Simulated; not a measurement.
# Geometry relaxation of SiH₄

System: SiH₄.
Method: RKS PBE0-D4/def2-TZVP.

Figures and captions count atoms from 1; the log counts them from 0 in places.

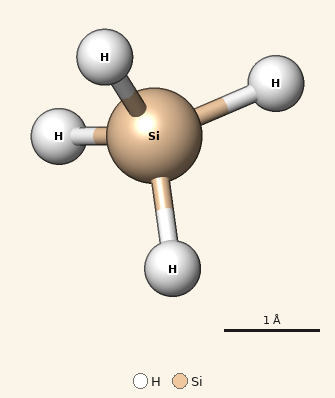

Figure 1. The structure as given in the input (ball-and-stick view, seen at a tilt). Bond lengths as drawn: H–Si 1.48 to 1.49 Å.

### The input
```yaml
crystal:
  periodic: [false, false, false]
  atoms:
    - {symbol: H, position_ang: [2.735368, -1.427741, -0.167036]}
    - {symbol: Si, position_ang: [1.790683, -1.111744, -1.263464]}
    - {symbol: H, position_ang: [0.447860, -1.671635, -0.958390]}
    - {symbol: H, position_ang: [1.682588, 0.356230, -1.453182]}
    - {symbol: H, position_ang: [2.277706, -1.724723, -2.528480]}
basis:
  gaussian: {orbitals: def2-TZVP}
hamiltonian: {xc: pbe0, dispersion: d4}
relax: {f_tol: 0.005, max_steps: 200}
```

Run on 8 threads of AMD EPYC, 163 GiB of memory available, shared host.

Run as:
```bash
dft run in.yaml --threads 8 --pin off --events-out ev --progress --plain --max-ram 19148MiB
```

### The program's output
```
Functional definition: PBE0
  name "PBE0"
  cite "Adamo & Barone, J. Chem. Phys. 110, 6158 (1999) doi:10.1063/1.478522"
  cite "Perdew, Burke & Ernzerhof, Phys. Rev. Lett. 77, 3865 (1996) doi:10.1103/PhysRevLett.77.3865"
  parent pbe
  parameter a = 0.25
  parameter kappa = 0.804
  parameter beta = 0.06672455060314922
  exchange = (1 - a)*pbe_x(kappa = kappa, mu = beta*pi^2/3) + a*exact_x
  correlation = pbe_c(beta = beta)
444 factors; their error is unknown
mean field evaluation 1: about -7938.7859 eV, gradient 8.5e0 eV
mean field evaluation 2: about -7939.0046 eV, gradient 3.9e0 eV
mean field evaluation 4: about -7939.0495 eV, gradient 8.0e-2 eV
mean field evaluation 8: about -7939.0837 eV, gradient 6.6e-4 eV
mean field -7939.08369367 eV, -291.7559444383 hartree, gradient 1.6e-5 eV, S^2 0.000000; 0 other end points of the search recorded, 0 dependent functions left out
the calculation of the forces begins
reference -7939.08371997 eV, -291.7559454047 hartree; 9, 9 occupied and 52, 52 virtual orbitals, 444 factors
relax step   1: F+E_penalty+E_count = -7939.11827568 eV  Δ(F+E_penalty+E_count) = +0.000e0 eV  max|allowed force component| = 1.966e-1 eV/Å  Δτ_max = 0.0000 Å  (18 SCF iters, accepted)
these checks for a lower state are left out or cut short: starts, cluster_reference, orbital_swaps, neighbouring_geometries, increment
444 factors; their error is unknown
mean field evaluation 16: about -7939.0853 eV, gradient 2.8e-5 eV
mean field -7939.08529594 eV, -291.7560033206 hartree, gradient 2.8e-5 eV, S^2 0.000000; 0 other end points of the search recorded, 0 dependent functions left out
the calculation of the forces begins
reference -7939.08532224 eV, -291.7560042871 hartree; 9, 9 occupied and 52, 52 virtual orbitals, 444 factors
relax step   2: F+E_penalty+E_count = -7939.11987766 eV  Δ(F+E_penalty+E_count) = -1.602e-3 eV  max|allowed force component| = 1.956e-2 eV/Å  Δτ_max = 0.0138 Å  (19 SCF iters, accepted)
these checks for a lower state are left out or cut short: starts, cluster_reference, orbital_swaps, neighbouring_geometries, increment
444 factors; their error is unknown
mean field -7939.08523439 eV, -291.7560010587 hartree, gradient 9.1e-6 eV, S^2 0.000000; 0 other end points of the search recorded, 0 dependent functions left out
the calculation of the forces begins
reference -7939.08526068 eV, -291.7560020248 hartree; 9, 9 occupied and 52, 52 virtual orbitals, 444 factors
relax step   3: F+E_penalty+E_count = -7939.11981261 eV  Δ(F+E_penalty+E_count) = +6.505e-5 eV  max|allowed force component| = 3.940e-2 eV/Å  Δτ_max = 0.0052 Å  (18 SCF iters, rejected (line search))
these checks for a lower state are left out or cut short: starts, cluster_reference, orbital_swaps, neighbouring_geometries, increment
444 factors; their error is unknown
mean field -7939.08539561 eV, -291.7560069832 hartree, gradient 7.1e-5 eV, S^2 0.000000; 0 other end points of the search recorded, 0 dependent functions left out
the calculation of the forces begins
reference -7939.08542191 eV, -291.7560079497 hartree; 9, 9 occupied and 52, 52 virtual orbitals, 444 factors
relax step   4: F+E_penalty+E_count = -7939.11997703 eV  Δ(F+E_penalty+E_count) = -9.938e-5 eV  max|allowed force component| = 3.337e-3 eV/Å  Δτ_max = 0.0025 Å  (15 SCF iters, accepted)
444 factors; their error is unknown
mean field evaluation 32: about -7939.0511 eV, gradient 8.0e-2 eV
```

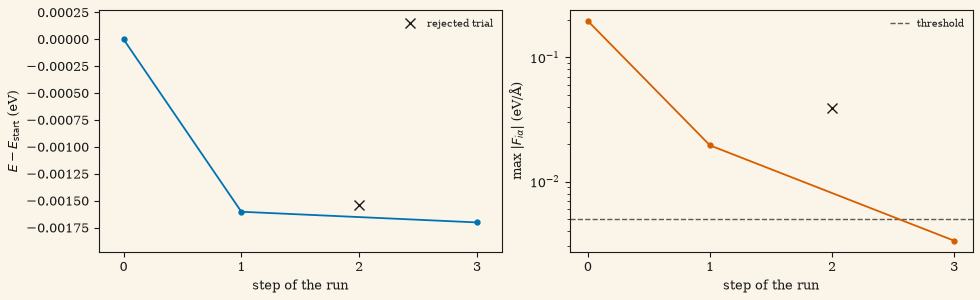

Figure 2. Progress of the relaxation, step by step (the first geometry is step 0 here and step 1 in the log). Si2 moves most after the best rigid fit: 0.013 Å. By element the largest moves are Si 0.013 Å, H 0.009 Å. Over 3 geometry steps the energy falls by 0.002 eV. Largest force component: 0.2 eV/Å at the start, 0.0033 eV/Å at the end. The line search rejected the trial step at point 2 (counted from 0) and went back. (Atoms are counted from 1 in the order of the input.)

```
mean field -7939.08539561 eV, -291.7560069832 hartree, gradient 7.1e-5 eV, S^2 0.000000; 1 other end points of the search recorded, 0 dependent functions left out
the calculation of the forces begins
reference -7939.08542191 eV, -291.7560079497 hartree; 9, 9 occupied and 52, 52 virtual orbitals, 444 factors
Total energy: -7939.12000333 eV, -291.7572787937 hartree
Atom 0 at     2.729145    -1.421600    -0.168943 Å, force     0.003337    -0.002223     0.002226 eV/Å
Atom 1 at     1.786725    -1.116099    -1.274542 Å, force    -0.000576     0.000615     0.001051 eV/Å
Atom 2 at     0.447846    -1.669783    -0.949723 Å, force     0.001063    -0.000437    -0.003226 eV/Å
Atom 3 at     1.685633     0.355354    -1.444603 Å, force    -0.000757     0.000592    -0.002720 eV/Å
Atom 4 at     2.284856    -1.727484    -2.532740 Å, force    -0.003067     0.001453     0.002669 eV/Å
Dipole moment:    -0.000112    -0.000178    -0.000432 e Å
```

### Trajectory as extended XYZ (Å, eV, eV/Å), 4 frames, from step=1 to step=4
```
5
Properties=species:S:1:pos:R:3:forces:R:3 step=1 energy=-7939.11828
H     2.7354   -1.4277   -0.1670    0.0202   0.0187   0.0543
Si    1.7907   -1.1117   -1.2635   -0.0877  -0.0764  -0.1966
H     0.4479   -1.6716   -0.9584    0.0318   0.0247   0.0463
H     1.6826    0.3562   -1.4532    0.0180   0.0155   0.0503
H     2.2777   -1.7247   -2.5285    0.0178   0.0176   0.0457
5
Properties=species:S:1:pos:R:3:forces:R:3 step=2 energy=-7939.11988
H     2.7275   -1.4204   -0.1698    0.0186  -0.0109   0.0147
Si    1.7865   -1.1166   -1.2757   -0.0122  -0.0016  -0.0084
H     0.4473   -1.6695   -0.9478    0.0121   0.0015  -0.0148
H     1.6861    0.3552   -1.4430   -0.0030   0.0009  -0.0110
H     2.2867   -1.7283   -2.5342   -0.0155   0.0102   0.0196
5
Properties=species:S:1:pos:R:3:forces:R:3 step=3 energy=-7939.11981 accepted=F
H     2.7282   -1.4215   -0.1703    0.0253  -0.0084   0.0296
Si    1.7868   -1.1159   -1.2741    0.0001   0.0001   0.0002
H     0.4499   -1.6691   -0.9507   -0.0358  -0.0148   0.0085
H     1.6857    0.3533   -1.4448   -0.0028   0.0394  -0.0048
H     2.2836   -1.7264   -2.5306    0.0132  -0.0163  -0.0335
5
Properties=species:S:1:pos:R:3:forces:R:3 step=4 energy=-7939.11998
H     2.7291   -1.4216   -0.1689    0.0033  -0.0022   0.0022
Si    1.7867   -1.1161   -1.2745   -0.0006   0.0006   0.0011
H     0.4478   -1.6698   -0.9497    0.0011  -0.0004  -0.0032
H     1.6856    0.3554   -1.4446   -0.0008   0.0006  -0.0027
H     2.2849   -1.7275   -2.5327   -0.0031   0.0015   0.0027
```

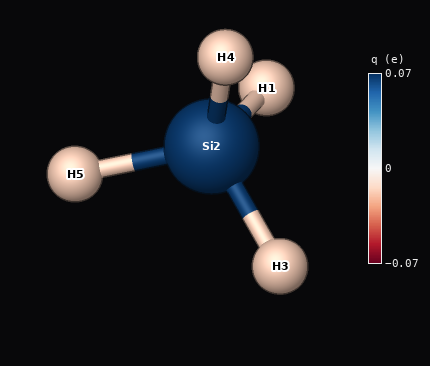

Figure 3. Mulliken charges, as the colour of each atom (ball-and-stick view, seen at a tilt; atoms are numbered from 1 in the order of the input; Mulliken charges depend strongly on the basis). By element: H −0.02 and Si +0.07 e.

### Key numbers

```json
{"quantity": "outcome", "value": "converged"}
{"quantity": "total energy", "value": "−7939.1200 eV"}
{"quantity": "mean-field energy", "value": "−7939.0854 eV"}
{"quantity": "dispersion energy", "value": "−0.0346 eV"}
{"quantity": "SCF solution under orbital rotations", "value": "stable"}
{"quantity": "largest force (length of the vector) at the end", "value": "0.005 eV/Å"}
{"quantity": "dipole moment", "value": "0.00 D"}
{"quantity": "wall time", "value": "0.95 s (CPU time 4 s)"}
{"quantity": "peak memory", "value": "0.6 GiB"}
```
